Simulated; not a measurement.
# AsH₂ (doublet): inputs that go wrong at angle H2–As1–H3 = 122.9°

2 inputs are run for AsH₂ (doublet) as typed; the log has to tell whether the result can be used and what must change.

Method: the settings change from run to run; program: unnamed code, Gaussian basis.

11 further runs of the same task are left out: 7 that didn't finish, 4 set aside as unsound or not needed.

### Step 1. What is computed

The geometry derives from a PBE0/def2-TZVP stationary point (not a proven minimum). One angle is set to the value named; bond lengths are kept. No spin-orbit coupling is included. The filled d shell of As may be among the frozen orbitals whatever the setting's name suggests; the logs give the count.

3 atoms, charge 0, spin multiplicity 2.

Atoms are counted from 1 here; the program's logs count them from 0.

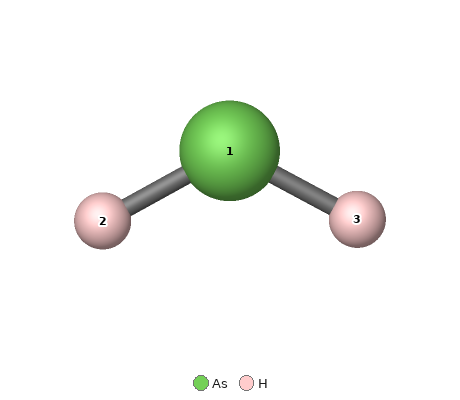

The geometry (arsenic green, hydrogen pink); atoms are numbered from 1 in the order of the file.

Geometry (Å):

```xyz
3
charge 0, multiplicity 2
As    0.0000   -0.0191    0.0000
H     0.0000    0.7104   -1.3407
H     0.0000    0.7103    1.3407
```

### Step 2. Attempt 1

in.yaml

```yaml
crystal:
  periodic: [false, false, false]
  atoms:
    - {symbol: As, position_ang: [0.300000, 0.760360, -1.040716]}
    - {symbol: H, position_ang: [0.000000, 0.710360, -1.340716]}
    - {symbol: H, position_ang: [0.000000, 0.710347, 1.340722]}
basis:
  gaussian: {orbitals: aug-cc-pVDZ}
magnetization: {spin_polarized: false, initial_magnetization: 1}
correlation: {method: mp2, electrons: outside_noble_gas}
scf: {lower_state_search: off}
```

Launch:

```
$ dft run in.yaml --threads 1 --pin off --events-out ev --progress --plain --max-ram 2393MiB
```

The log of the run:

```text
Functional definition: HF
  name "HF"
  cite "Fock, Z. Phys. 61, 126 (1930) doi:10.1007/BF01340294"
  parent pbe
  exchange = exact_x
  correlation = 0
these checks for a lower state are left out or cut short: stability, starts, cluster_reference, orbital_swaps, neighbouring_geometries, increment
592 factors; integrals over basis functions are off by at most 5.5e-4 eV
mean field evaluation 1: about -60695.4953 eV, gradient 9.0e0 eV
mean field evaluation 2: about -60695.4956 eV, gradient 9.0e0 eV
mean field evaluation 4: about -60696.0271 eV, gradient 1.1e0 eV
mean field evaluation 8: about -60696.0379 eV, gradient 2.7e-4 eV
mean field -60696.03785742 eV, -2230.5382500080 hartree, gradient 1.2e-6 eV, S^2 0.750000; 0 other end points of the search recorded, 0 dependent functions left out
14 core orbitals not correlated: weight in the atoms' cores, before any rotation towards them, 0.996 or more for the frozen orbitals, at most 0.001 for the correlated occupied ones
reference -60696.03785742 eV, -2230.5382500080 hartree; 4, 3 occupied and 36, 37 virtual orbitals, 592 factors
second order -3.26554897 eV of doubles, -0.06550107 eV of singles
Total energy: -60699.36890746 eV, -2230.6606638393 hartree
Checks for a lower state left out: stability, starts, cluster_reference, orbital_swaps, neighbouring_geometries, increment
```

It took 1.7 s on 1 thread of Intel Xeon at 2.50GHz, shared host.

**Diagnosis.** The run converged, which proves nothing about the input. One atom lies on top of another. The shortest distance is 0.43 Å, against 1.53 Å in the geometry of step 1. Its energy belongs to another geometry. Fix: restore its position.

### Step 3. Attempt 2

in.yaml

```yaml
crystal:
  periodic: [false, false, false]
  atoms:
    - {symbol: As, position_ang: [0.000000, -0.019113, 0.000000]}
    - {symbol: H, position_ang: [0.000000, 0.710360, -1.340716]}
    - {symbol: H, position_ang: [0.000000, 0.710347, 1.340722]}
basis:
  gaussian: {orbitals: cc-pVDZ}
magnetization: {spin_polarized: false, initial_magnetization: 2}
correlation: {method: fic_nevpt4_sd, electrons: outside_noble_gas, active_space: {window: {electrons: 5, orbitals: 5}, states: [{multiplicity: 2, weights: [1, 1, 0.5, 1]}, {multiplicity: 4, weights: [1]}], root: 0}}
```

The command is unchanged.

The log of the run:

```text
Error: a molecule whose nuclei and cores have a total charge of 35 cannot have a net charge of 0 together with 2 unpaired electrons
```

It took 0.03 s on 1 thread of Intel Xeon at 2.50GHz, shared host.

**Diagnosis.** The run was refused. The number of unpaired electrons doesn't fit the electron count. To mend it, make charge and initial_magnetization agree.

### Step 4. How the runs ended

```tsv
attempt	level	ended	cause	time
1	MP2 on ROHF/aug-cc-pVDZ	converged	one atom lies on top of another	1.7 s
2	NEVPT4(SD)(5,5)/cc-pVDZ	refused	the number of unpaired electrons doesn't fit the electron count	0.03 s
```

1 converged, 1 refused. The input that converges on a wrong geometry or spin is the dangerous one: no error points at it, so geometry and ⟨S²⟩ have to be checked.
